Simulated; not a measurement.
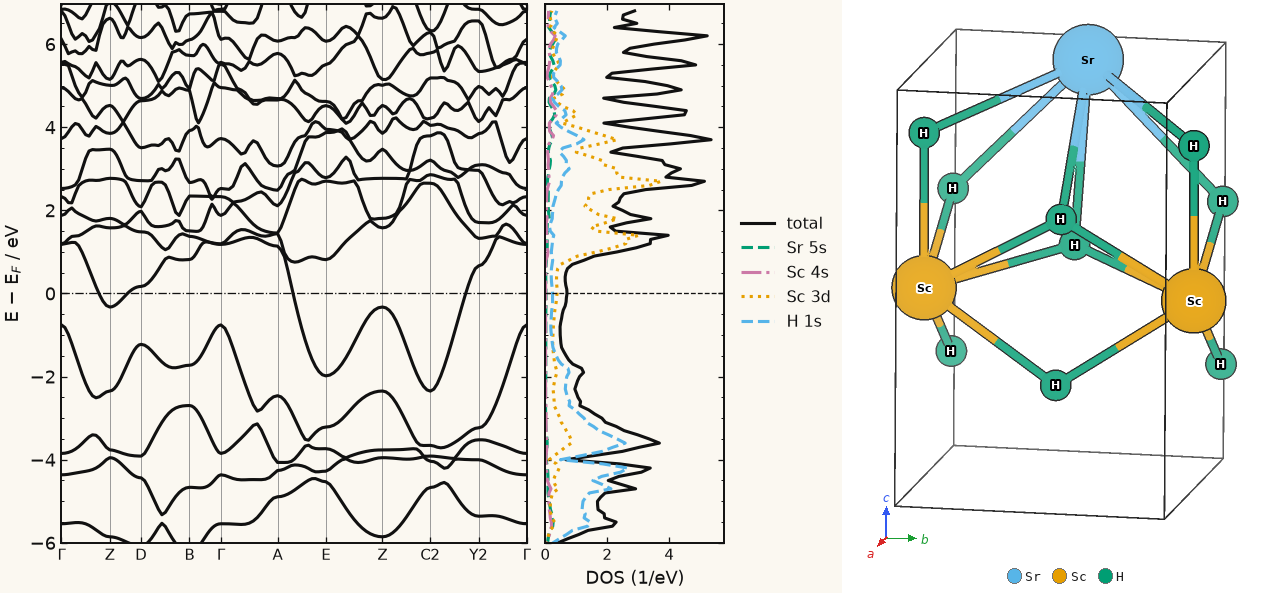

Band structure and density of states, beside the structure. Energies are counted from the Fermi level. The path runs straight from each named point to the next. The partial curves are projected on Löwdin-orthogonalised atomic shells; they sum to less than the total at higher energies, where shells without a projector contribute.

System: SrScH6, space group Pm (No. 6), 8 atoms in the cell.

Space group Pm (No. 6). a = 3.652 Å, b = 3.626 Å, c = 5.577 Å, α = 90.00°, β = 91.65°, γ = 90.00°
```
atom  site  symmetry       x       y       z
  Sr    1b         m  0.0451  0.5000  0.9493
  Sc    1a         m  0.5212  0.0000  0.4551
   H    1a         m  0.0351  0.0000  0.6227
   H    1a         m  0.5345  0.0000  0.8296
   H    1b         m  0.4897  0.5000  0.6303
   H    1a         m  0.0485  0.0000  0.2339
   H    1b         m  0.5664  0.5000  0.2428
   H    1b         m  0.2596  0.5000  0.5364
```

Computed with an electronic-structure code: DFT PBE, scalar-relativistic, plane waves, PAW, no spin polarisation, 10×10×8 k mesh, 420 eV cutoff, Gaussian smearing of 0.1 eV.

Question: Metal, semiconductor or insulator?

Answer: A metal: 1 band crosses the Fermi level along this path.

Question: Which levels at Z lie nearest to the Fermi level?

Answer: At Z the nearest levels lie 0.33 eV below and 1.58 eV above the Fermi level.

The structure is an invented one, so it need not be a known or stable phase.

Timing: the PBE single point behind this (8 atoms in its input) took 4.2 min on one thread of Arm Neoverse V1, with a peak memory of 0.89 GiB. Launch command: `dft run input.yaml --threads 1 --pin off --max-ram 2048MiB --backend cpu --events-out ev --progress --plain --runs-dir out`. The host was shared, and the program was a development build.
